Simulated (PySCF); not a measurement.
**C2H6O: core binding energies at several levels of theory**

How much do the core binding energies of C2H6O (`CCO`) depend on the level of theory, and what does each level cost?

Computed with PySCF 2.14.0, with density-fitted response routines of our own, on a single molecule in the gas phase. Atoms count from 0, in the outputs and in this text.

**What was measured.**

From Abu-samha, Wang, Carroll, Saethre, Boerve, Phys. Chem. Chem. Phys. 2026 (oxygen 1s photoelectron spectroscopy of gaseous alcohols), for the gas: O1s binding energy of O2 538.698 eV; C1s binding energy of C1 292.298 eV.

The results are compared with them further down.

## Step 1: The molecule as given

9 atoms, charge 0, multiplicity 1; geometry from: GFN2-xTB. The atoms were then displaced at random by about 0.01 Å, so the start is not that level's minimum.

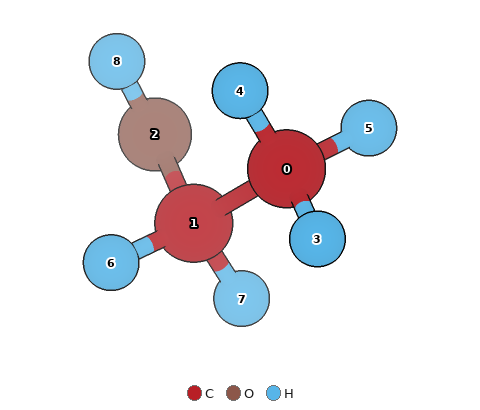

As it starts; carbon red, oxygen brown, hydrogen blue, atoms numbered.

## Step 2: Geometry optimisation at PBE0-D3(BJ)/def2-SVP

What the job is given:

```
{"job": {"xc": "PBE0", "basis": "def2-SVP", "d3": "d3bj", "grid": 1, "shake": 0.01, "kind": "geom"}, "charge": 0, "multiplicity": 1}
C      0.939030     0.033810     0.046320
C     -0.528190    -0.435000    -0.055600
O     -1.436090     0.575420    -0.472540
H      1.605900    -0.759160     0.319190
H      1.002510     0.838280     0.781200
H      1.239770     0.461970    -0.918590
H     -0.827950    -0.849630     0.915080
H     -0.591870    -1.209070    -0.813960
H     -1.345300     1.326220     0.165160
```

Started as:

```
$ OMP_NUM_THREADS=1 python probes_run.py task.json out
```

One launch serves the whole session: the jobs run in the order shown.

Output:

```text
step   0  E = -154.74307818  max force = 0.031871
step   1  E = -154.74478371  max force = 0.005484
step   2  E = -154.74553844  max force = 0.002197
step   3  E = -154.74565357  max force = 0.001115
step   4  E = -154.74578400  max force = 0.001108
step   5  E = -154.74584715  max force = 0.000922
step   6  E = -154.74586579  max force = 0.000481
step   7  E = -154.74586795  max force = 0.000096
optimisation converged
```

It took 16 s on 1 thread of Arm Neoverse N1, shared host; peak memory 0.32 GiB.

Step by step:

| step | energy from step 0 (eV) | largest force component (eV/Å) |
| --- | --- | --- |
| 0 | 0.0000 | 1.6389 |
| 1 | -0.0464 | 0.2820 |
| 2 | -0.0669 | 0.1130 |
| 3 | -0.0701 | 0.0573 |
| 4 | -0.0736 | 0.0570 |
| 5 | -0.0753 | 0.0474 |
| 6 | -0.0759 | 0.0247 |
| 7 | -0.0759 | 0.0049 |

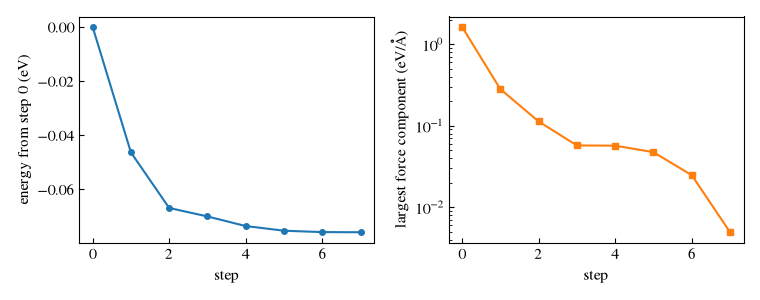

Energy and largest force along the relaxation.

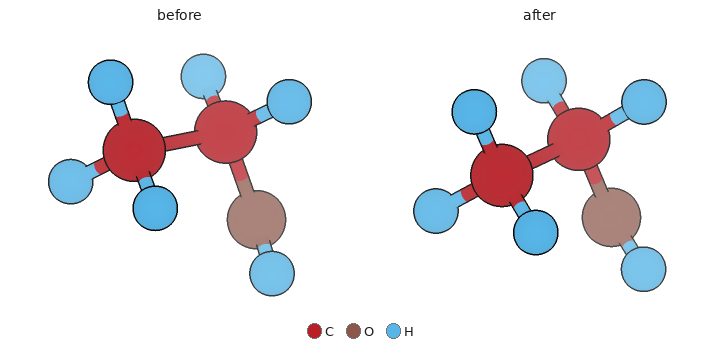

Before and after, at one scale.

Close pairs (by a distance rule), those that changed most:

| bond | before (Å) | after (Å) | change (Å) |
| --- | --- | --- | --- |
| C0–H3 | 1.071 | 1.101 | +0.030 |
| C0–C1 | 1.544 | 1.516 | -0.027 |
| O2–H8 | 0.989 | 0.963 | -0.027 |
| C1–O2 | 1.421 | 1.403 | -0.018 |
| C1–H7 | 1.086 | 1.102 | +0.017 |
| C1–H6 | 1.097 | 1.110 | +0.012 |
| C0–H4 | 1.091 | 1.103 | +0.012 |
| C0–H5 | 1.098 | 1.101 | +0.003 |

The final coordinates are the input of the step that follows.

| at the end point | value |
| --- | --- |
| point group (found at 0.08 Å tolerance) | C1 |
| rotational constants (GHz, main isotopes) | 34.561, 9.296, 8.215 |
| dipole moment (D) | 1.61 |

## Step 3: X-ray photoelectron lines: SCAN, X2C

What the job is given:

```
{"job": {"kind": "xps"}, "charge": 0, "multiplicity": 1}
C      0.885259     0.195396     0.144135
C     -0.438080    -0.494045    -0.125061
O     -1.415885     0.375965    -0.630101
H      1.649367    -0.521034     0.483919
H      0.780397     0.963848     0.928661
H      1.251917     0.691661    -0.767157
H     -0.786737    -1.012334     0.792096
H     -0.303108    -1.277311    -0.888475
H     -1.568887     1.062727     0.026901
```

Level: delta-SCF UKS SCAN, pcX-2 on the ionised atom, pcseg-1 elsewhere, spin-free X2C.

Output:

```text
ground state, core basis on atom 0 (C), 103 functions
  cycle   1  E = -154.95228855  |g| = 6.23e-01
  cycle   2  E = -154.84492245  |g| = 9.66e-01
  cycle   3  E = -155.03086934  |g| = 9.13e-02
  cycle   4  E = -155.03229876  |g| = 4.10e-02
  cycle   5  E = -155.03267562  |g| = 5.77e-03
  cycle   6  E = -155.03268340  |g| = 1.13e-03
  cycle   7  E = -155.03268276  |g| = 4.61e-04
  E(ground) = -155.03914586 Eh
hole in C 1s of atom 0
  cycle   1  E = -143.79578301  |g| = 1.50e+00
  cycle   2  E = -143.22960181  |g| = 1.75e+00
  cycle   3  E = -144.29499366  |g| = 3.66e-01
  cycle   4  E = -144.32188547  |g| = 2.52e-01
  cycle   5  E = -144.34493135  |g| = 3.84e-02
  cycle   6  E = -144.34540965  |g| = 5.01e-03
  cycle   7  E = -144.34542463  |g| = 3.43e-03
  cycle   8  E = -144.34543161  |g| = 1.29e-03
  cycle   9  E = -144.34543302  |g| = 5.42e-04
  cycle  10  E = -144.34543376  |g| = 6.81e-05
  E(ion) = -144.35091371 Eh   <S^2> = 0.7678   hole on atom = 1.000   binding energy = 290.842 eV
ground state, core basis on atom 1 (C), 103 functions
  cycle   1  E = -155.03619768  |g| = 5.83e-02
  cycle   2  E = -155.03617472  |g| = 2.08e-02
  cycle   3  E = -155.03618766  |g| = 1.97e-02
  cycle   4  E = -155.03628239  |g| = 2.85e-03
  cycle   5  E = -155.03628247  |g| = 6.97e-04
  cycle   6  E = -155.03628438  |g| = 3.46e-05
  E(ground) = -155.04207473 Eh
hole in C 1s of atom 1
  cycle   1  E = -143.74927608  |g| = 1.50e+00
  cycle   2  E = -143.01042117  |g| = 1.91e+00
  cycle   3  E = -144.23856930  |g| = 3.99e-01
  cycle   4  E = -144.27617492  |g| = 2.34e-01
  cycle   5  E = -144.29565454  |g| = 4.70e-02
  cycle   6  E = -144.29645912  |g| = 1.09e-02
  cycle   7  E = -144.29651537  |g| = 5.92e-03
  cycle   8  E = -144.29653925  |g| = 1.95e-03
  cycle   9  E = -144.29654428  |g| = 8.76e-04
  cycle  10  E = -144.29654534  |g| = 1.65e-04
  E(ion) = -144.30127917 Eh   <S^2> = 0.7721   hole on atom = 1.000   binding energy = 292.272 eV
ground state, core basis on atom 2 (O), 103 functions
  cycle   1  E = -155.06291763  |g| = 9.25e-02
  cycle   2  E = -155.06284700  |g| = 2.80e-02
  cycle   3  E = -155.06271011  |g| = 4.00e-02
  cycle   4  E = -155.06299257  |g| = 2.84e-03
  cycle   5  E = -155.06299367  |g| = 4.34e-04
  E(ground) = -155.06768490 Eh
hole in O 1s of atom 2
  cycle   1  E = -134.46516079  |g| = 2.21e+00
  cycle   2  E = -134.07452896  |g| = 2.16e+00
  cycle   3  E = -135.22003138  |g| = 3.85e-01
  cycle   4  E = -135.25634569  |g| = 1.11e-01
  cycle   5  E = -135.26195043  |g| = 3.72e-02
  cycle   6  E = -135.26262627  |g| = 6.43e-03
  cycle   7  E = -135.26264382  |g| = 1.61e-03
  cycle   8  E = -135.26264543  |g| = 7.20e-04
  cycle   9  E = -135.26264520  |g| = 3.36e-04
  E(ion) = -135.26749969 Eh   <S^2> = 0.7619   hole on atom = 1.000   binding energy = 538.790 eV
```

It took 15 s on 1 thread of Arm Neoverse N1, shared host; peak memory 0.35 GiB.

The holes in one table. −ε is the ground-state orbital energy:

| hole | stands for | environment | ΔSCF (eV) | −ε (eV) | ⟨S²⟩ | measured (eV) |
| --- | --- | --- | --- | --- | --- | --- |
| C1s on C0 | C0 | methyl carbon | 290.84 | 273.4 | 0.768 | – |
| C1s on C1 | C1 | sp3 CH2 bonded to O | 292.27 | 274.8 | 0.772 | 292.30 |
| O1s on O2 | O2 | alcohol oxygen | 538.79 | 516.5 | 0.762 | 538.70 |

Measured: gas; Abu-samha, Wang, Carroll, Saethre, Boerve, Phys. Chem. Chem. Phys. 2026 (oxygen 1s photoelectron spectroscopy of gaseous alcohols).

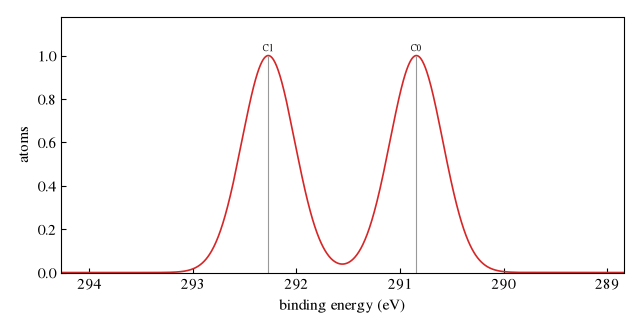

The C1s photoelectron lines, weighted by the number of atoms. Lines are broadened to a width of 0.60 eV (Gaussian).

## Step 4: X-ray photoelectron lines: r2SCAN, X2C

Same as in step 3 but for these lines:

```diff
@@ -1,2 +1,2 @@
-{"job": {"kind": "xps"}, "charge": 0, "multiplicity": 1}
+{"job": {"kind": "xps", "xc": "r2SCAN"}, "charge": 0, "multiplicity": 1}
 C      0.885259     0.195396     0.144135
```

Level: delta-SCF UKS r2SCAN, pcX-2 on the ionised atom, pcseg-1 elsewhere, spin-free X2C.

Output:

```text
ground state, core basis on atom 0 (C), 103 functions
  cycle   1  E = -154.93162190  |g| = 6.32e-01
  cycle   2  E = -154.81499016  |g| = 9.98e-01
  cycle   3  E = -155.01129424  |g| = 9.19e-02
  cycle   4  E = -155.01287184  |g| = 3.60e-02
  cycle   5  E = -155.01317045  |g| = 5.22e-03
  cycle   6  E = -155.01317658  |g| = 9.85e-04
  cycle   7  E = -155.01317674  |g| = 3.58e-04
  E(ground) = -155.01292133 Eh
hole in C 1s of atom 0
  cycle   1  E = -143.78456570  |g| = 1.50e+00
  cycle   2  E = -143.20744088  |g| = 1.76e+00
  cycle   3  E = -144.27590998  |g| = 3.59e-01
  cycle   4  E = -144.30362798  |g| = 2.50e-01
  cycle   5  E = -144.32645298  |g| = 2.96e-02
  cycle   6  E = -144.32681601  |g| = 5.07e-03
  cycle   7  E = -144.32682963  |g| = 2.65e-03
  cycle   8  E = -144.32683316  |g| = 9.72e-04
  cycle   9  E = -144.32683413  |g| = 3.26e-04
  E(ion) = -144.32651029 Eh   <S^2> = 0.7650   hole on atom = 1.000   binding energy = 290.792 eV
ground state, core basis on atom 1 (C), 103 functions
  cycle   1  E = -155.01605276  |g| = 6.41e-02
  cycle   2  E = -155.01597352  |g| = 3.03e-02
  cycle   3  E = -155.01603214  |g| = 2.55e-02
  cycle   4  E = -155.01616666  |g| = 3.68e-03
  cycle   5  E = -155.01616874  |g| = 4.81e-04
  E(ground) = -155.01588455 Eh
hole in C 1s of atom 1
  cycle   1  E = -143.73714634  |g| = 1.50e+00
  cycle   2  E = -142.98905739  |g| = 1.91e+00
  cycle   3  E = -144.21892503  |g| = 3.92e-01
  cycle   4  E = -144.25719762  |g| = 2.34e-01
  cycle   5  E = -144.27705538  |g| = 3.92e-02
  cycle   6  E = -144.27768353  |g| = 9.20e-03
  cycle   7  E = -144.27772461  |g| = 3.78e-03
  cycle   8  E = -144.27773426  |g| = 1.06e-03
  cycle   9  E = -144.27773495  |g| = 4.11e-04
  E(ion) = -144.27732481 Eh   <S^2> = 0.7672   hole on atom = 1.000   binding energy = 292.211 eV
ground state, core basis on atom 2 (O), 103 functions
  cycle   1  E = -155.04226050  |g| = 1.02e-01
  cycle   2  E = -155.04200181  |g| = 4.82e-02
  cycle   3  E = -155.04192876  |g| = 5.33e-02
  cycle   4  E = -155.04242755  |g| = 4.13e-03
  cycle   5  E = -155.04243159  |g| = 4.16e-04
  E(ground) = -155.04287506 Eh
hole in O 1s of atom 2
  cycle   1  E = -134.45321003  |g| = 2.21e+00
  cycle   2  E = -134.02189894  |g| = 2.19e+00
  cycle   3  E = -135.20253137  |g| = 3.65e-01
  cycle   4  E = -135.23695148  |g| = 1.21e-01
  cycle   5  E = -135.24356656  |g| = 3.43e-02
  cycle   6  E = -135.24411106  |g| = 5.07e-03
  cycle   7  E = -135.24412163  |g| = 1.14e-03
  cycle   8  E = -135.24412227  |g| = 5.58e-04
  cycle   9  E = -135.24412269  |g| = 2.91e-04
  E(ion) = -135.24433854 Eh   <S^2> = 0.7598   hole on atom = 1.000   binding energy = 538.746 eV
```

Wall time 14 s (1 thread of Arm Neoverse N1, shared host); peak memory 0.35 GiB.

The holes in one table. −ε is the ground-state orbital energy:

| hole | stands for | environment | ΔSCF (eV) | −ε (eV) | ⟨S²⟩ | measured (eV) |
| --- | --- | --- | --- | --- | --- | --- |
| C1s on C0 | C0 | methyl carbon | 290.79 | 273.0 | 0.765 | – |
| C1s on C1 | C1 | sp3 CH2 bonded to O | 292.21 | 274.4 | 0.767 | 292.30 |
| O1s on O2 | O2 | alcohol oxygen | 538.75 | 516.0 | 0.760 | 538.70 |

Measured: gas; Abu-samha, Wang, Carroll, Saethre, Boerve, Phys. Chem. Chem. Phys. 2026 (oxygen 1s photoelectron spectroscopy of gaseous alcohols).

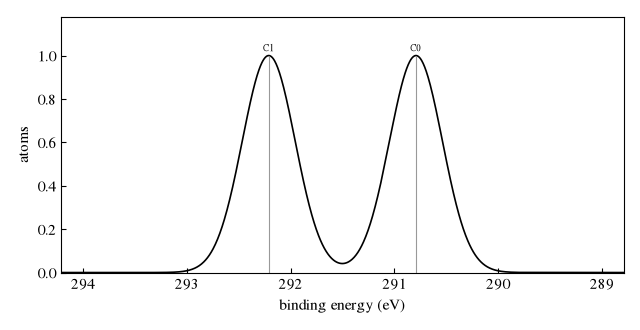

The C1s photoelectron lines, weighted by the number of atoms. Lines are broadened to a width of 0.60 eV (Gaussian).

## Step 5: Core-electron binding energies: B3LYP, X2C

Same as in step 4 but for these lines:

```diff
@@ -1,2 +1,2 @@
-{"job": {"kind": "xps", "xc": "r2SCAN"}, "charge": 0, "multiplicity": 1}
+{"job": {"kind": "xps", "xc": "B3LYP"}, "charge": 0, "multiplicity": 1}
 C      0.885259     0.195396     0.144135
```

Level: delta-SCF UKS B3LYP, pcX-2 on the ionised atom, pcseg-1 elsewhere, spin-free X2C.

Output:

```text
ground state, core basis on atom 0 (C), 103 functions
  cycle   1  E = -155.03616930  |g| = 6.23e-01
  cycle   2  E = -154.95430083  |g| = 9.12e-01
  cycle   3  E = -155.11230511  |g| = 7.30e-02
  cycle   4  E = -155.11321908  |g| = 3.24e-02
  cycle   5  E = -155.11345749  |g| = 4.26e-03
  cycle   6  E = -155.11346219  |g| = 6.14e-04
  cycle   7  E = -155.11346267  |g| = 1.84e-04
  E(ground) = -155.11356030 Eh
hole in C 1s of atom 0
  cycle   1  E = -143.87838609  |g| = 1.51e+00
  cycle   2  E = -143.44450784  |g| = 1.68e+00
  cycle   3  E = -144.38868887  |g| = 2.89e-01
  cycle   4  E = -144.40987028  |g| = 1.74e-01
  cycle   5  E = -144.42065887  |g| = 2.18e-02
  cycle   6  E = -144.42085069  |g| = 3.68e-03
  cycle   7  E = -144.42085899  |g| = 1.95e-03
  cycle   8  E = -144.42086152  |g| = 6.11e-04
  cycle   9  E = -144.42086203  |g| = 1.49e-04
  E(ion) = -144.42089258 Eh   <S^2> = 0.7598   hole on atom = 1.000   binding energy = 290.962 eV
ground state, core basis on atom 1 (C), 103 functions
  cycle   1  E = -155.11607515  |g| = 4.42e-02
  cycle   2  E = -155.11604461  |g| = 2.29e-02
  cycle   3  E = -155.11610185  |g| = 1.59e-02
  cycle   4  E = -155.11615203  |g| = 2.57e-03
  cycle   5  E = -155.11615359  |g| = 2.72e-04
  E(ground) = -155.11615886 Eh
hole in C 1s of atom 1
  cycle   1  E = -143.83106437  |g| = 1.51e+00
  cycle   2  E = -143.25416067  |g| = 1.82e+00
  cycle   3  E = -144.33102099  |g| = 3.34e-01
  cycle   4  E = -144.35920716  |g| = 1.90e-01
  cycle   5  E = -144.37197185  |g| = 2.70e-02
  cycle   6  E = -144.37226656  |g| = 6.33e-03
  cycle   7  E = -144.37228792  |g| = 2.27e-03
  cycle   8  E = -144.37229211  |g| = 7.47e-04
  cycle   9  E = -144.37229323  |g| = 1.95e-04
  E(ion) = -144.37228117 Eh   <S^2> = 0.7610   hole on atom = 1.000   binding energy = 292.356 eV
ground state, core basis on atom 2 (O), 103 functions
  cycle   1  E = -155.14347023  |g| = 6.60e-02
  cycle   2  E = -155.14340244  |g| = 2.86e-02
  cycle   3  E = -155.14339496  |g| = 2.98e-02
  cycle   4  E = -155.14354508  |g| = 2.00e-03
  cycle   5  E = -155.14354579  |g| = 3.12e-04
  E(ground) = -155.14353502 Eh
hole in O 1s of atom 2
  cycle   1  E = -134.55794120  |g| = 2.22e+00
  cycle   2  E = -134.26542478  |g| = 2.12e+00
  cycle   3  E = -135.32239568  |g| = 3.10e-01
  cycle   4  E = -135.34654228  |g| = 7.54e-02
  cycle   5  E = -135.34895302  |g| = 2.34e-02
  cycle   6  E = -135.34921761  |g| = 2.85e-03
  cycle   7  E = -135.34922140  |g| = 7.42e-04
  cycle   8  E = -135.34922180  |g| = 3.95e-04
  E(ion) = -135.34923483 Eh   <S^2> = 0.7570   hole on atom = 1.000   binding energy = 538.630 eV
```

Run time: 13 s. Hardware: 1 thread of Arm Neoverse N1, shared host; peak memory 0.39 GiB.

Binding energies by hole, beside the orbital energy of the ground state; the difference holds orbital relaxation and, for a density functional, its self-interaction error:

| hole | stands for | environment | ΔSCF (eV) | −ε (eV) | ⟨S²⟩ | measured (eV) |
| --- | --- | --- | --- | --- | --- | --- |
| C1s on C0 | C0 | methyl carbon | 290.96 | 276.8 | 0.760 | – |
| C1s on C1 | C1 | sp3 CH2 bonded to O | 292.36 | 278.2 | 0.761 | 292.30 |
| O1s on O2 | O2 | alcohol oxygen | 538.63 | 520.8 | 0.757 | 538.70 |

Measured: gas; Abu-samha, Wang, Carroll, Saethre, Boerve, Phys. Chem. Chem. Phys. 2026 (oxygen 1s photoelectron spectroscopy of gaseous alcohols).

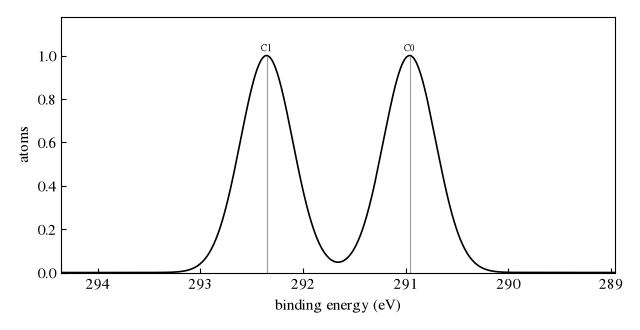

The C1s photoelectron lines, weighted by the number of atoms. Lines are broadened to a width of 0.60 eV (Gaussian).

## Step 6: Core-electron binding energies: PBE0, X2C

Same as in step 5 but for these lines:

```diff
@@ -1,2 +1,2 @@
-{"job": {"kind": "xps", "xc": "B3LYP"}, "charge": 0, "multiplicity": 1}
+{"job": {"kind": "xps", "xc": "PBE0"}, "charge": 0, "multiplicity": 1}
 C      0.885259     0.195396     0.144135
```

Level: delta-SCF UKS PBE0, pcX-2 on the ionised atom, pcseg-1 elsewhere, spin-free X2C.

Output:

```text
ground state, core basis on atom 0 (C), 103 functions
  cycle   1  E = -154.86164219  |g| = 5.67e-01
  cycle   2  E = -154.81484127  |g| = 7.65e-01
  cycle   3  E = -154.92475049  |g| = 6.00e-02
  cycle   4  E = -154.92537752  |g| = 2.54e-02
  cycle   5  E = -154.92552557  |g| = 3.43e-03
  cycle   6  E = -154.92552752  |g| = 4.78e-04
  E(ground) = -154.92565240 Eh
hole in C 1s of atom 0
  cycle   1  E = -143.71293796  |g| = 1.51e+00
  cycle   2  E = -143.41161747  |g| = 1.55e+00
  cycle   3  E = -144.22616261  |g| = 2.70e-01
  cycle   4  E = -144.24692291  |g| = 1.44e-01
  cycle   5  E = -144.25429088  |g| = 1.90e-02
  cycle   6  E = -144.25444246  |g| = 3.56e-03
  cycle   7  E = -144.25445150  |g| = 1.94e-03
  cycle   8  E = -144.25445522  |g| = 6.63e-04
  cycle   9  E = -144.25445562  |g| = 1.40e-04
  E(ion) = -144.25450994 Eh   <S^2> = 0.7628   hole on atom = 1.000   binding energy = 290.377 eV
ground state, core basis on atom 1 (C), 103 functions
  cycle   1  E = -154.92873498  |g| = 5.94e-02
  cycle   2  E = -154.92873412  |g| = 1.86e-02
  cycle   3  E = -154.92875025  |g| = 1.64e-02
  cycle   4  E = -154.92880595  |g| = 1.73e-03
  cycle   5  E = -154.92880694  |g| = 2.63e-04
  E(ground) = -154.92884508 Eh
hole in C 1s of atom 1
  cycle   1  E = -143.66645262  |g| = 1.51e+00
  cycle   2  E = -143.23581545  |g| = 1.69e+00
  cycle   3  E = -144.16852089  |g| = 3.18e-01
  cycle   4  E = -144.19659718  |g| = 1.62e-01
  cycle   5  E = -144.20592553  |g| = 2.35e-02
  cycle   6  E = -144.20616004  |g| = 5.43e-03
  cycle   7  E = -144.20617785  |g| = 2.31e-03
  cycle   8  E = -144.20618380  |g| = 8.39e-04
  cycle   9  E = -144.20618465  |g| = 1.85e-04
  E(ion) = -144.20620510 Eh   <S^2> = 0.7646   hole on atom = 1.000   binding energy = 291.778 eV
ground state, core basis on atom 2 (O), 103 functions
  cycle   1  E = -154.95575915  |g| = 9.03e-02
  cycle   2  E = -154.95569739  |g| = 3.02e-02
  cycle   3  E = -154.95567111  |g| = 3.33e-02
  cycle   4  E = -154.95586409  |g| = 2.31e-03
  cycle   5  E = -154.95586516  |g| = 2.54e-04
  E(ground) = -154.95589488 Eh
hole in O 1s of atom 2
  cycle   1  E = -134.38697877  |g| = 2.22e+00
  cycle   2  E = -134.21234026  |g| = 2.00e+00
  cycle   3  E = -135.15771882  |g| = 2.86e-01
  cycle   4  E = -135.17877785  |g| = 6.35e-02
  cycle   5  E = -135.18047600  |g| = 1.90e-02
  cycle   6  E = -135.18065051  |g| = 2.64e-03
  cycle   7  E = -135.18065469  |g| = 8.21e-04
  cycle   8  E = -135.18065504  |g| = 4.08e-04
  E(ion) = -135.18069859 Eh   <S^2> = 0.7582   hole on atom = 1.000   binding energy = 538.110 eV
```

Run time: 12 s. Hardware: 1 thread of Arm Neoverse N1, shared host; peak memory 0.39 GiB.

The holes in one table. −ε is the ground-state orbital energy:

| hole | stands for | environment | ΔSCF (eV) | −ε (eV) | ⟨S²⟩ | measured (eV) |
| --- | --- | --- | --- | --- | --- | --- |
| C1s on C0 | C0 | methyl carbon | 290.38 | 278.1 | 0.763 | – |
| C1s on C1 | C1 | sp3 CH2 bonded to O | 291.78 | 279.5 | 0.765 | 292.30 |
| O1s on O2 | O2 | alcohol oxygen | 538.11 | 522.9 | 0.758 | 538.70 |

Measured: gas; Abu-samha, Wang, Carroll, Saethre, Boerve, Phys. Chem. Chem. Phys. 2026 (oxygen 1s photoelectron spectroscopy of gaseous alcohols).

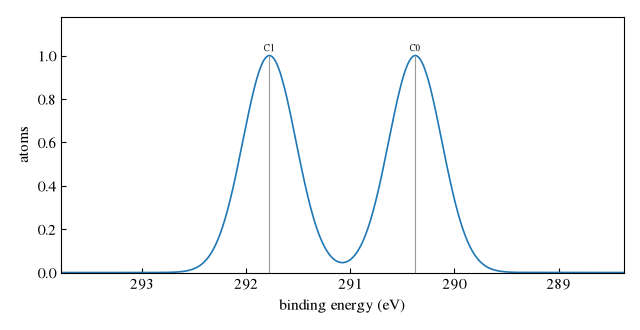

The C1s photoelectron lines, weighted by the number of atoms. Lines are broadened to a width of 0.60 eV (Gaussian).

(Continued in part 2 of 3.)
